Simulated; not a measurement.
# The gap of Cs₂CdCl₄ as spectra show it

Cs₂CdCl₄ in the tetragonal space group I4/mmm, with a = 5.260 Å and c = 16.880 Å. An LDA calculation by the program (a plane-wave cutoff of 420 eV and 6 × 6 × 6 k-points); the density of states was taken on 12 × 12 × 12 k-points. Each shell's density of states is weighted with its atomic cross section and its angular factor (unpolarised light, analyser at 45°) and broadened (Gaussian of 0.15 eV, Lorentzian of 0.2 eV). The inverse spectrum is the broadened density of empty states without matrix elements.

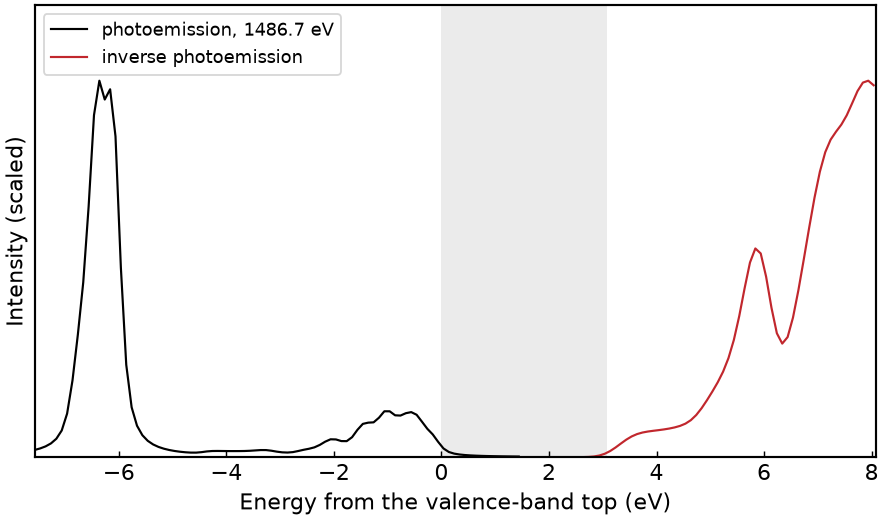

The levels leave a gap of 3.1 eV (shaded). Read at a tenth of each curve's maximum in the plot, the two spectra stand 5.1 eV apart: the photoemission edge lies 0.4 eV below the highest filled state and the inverse spectrum sets in 1.6 eV above the lowest empty state, since few states lie there. By the density of states the highest filled states are nearly all Cl 3p (96 %). Weighted with their cross sections, the filled states in the plot are a mix of Cd 4d (54 %), Cs 5p (26 %) and Cl 3p (19 %).

LDA puts filled localised shells such as Cd 4d too high; measured ones lie deeper as a rule. LDA as a rule gives too small a gap. Spin–orbit coupling is left out; it splits the Cs 5p level in two, over 1 eV apart.

Cost of the run (SCF, bands and DOS, LDA, Cs2CdCl4, 7 atoms, k-mesh 6×6×6, cutoff 420 eV, dense mesh 12×12×12): 80 s of wall time on 4 threads of AMD EPYC 7571, shared host.
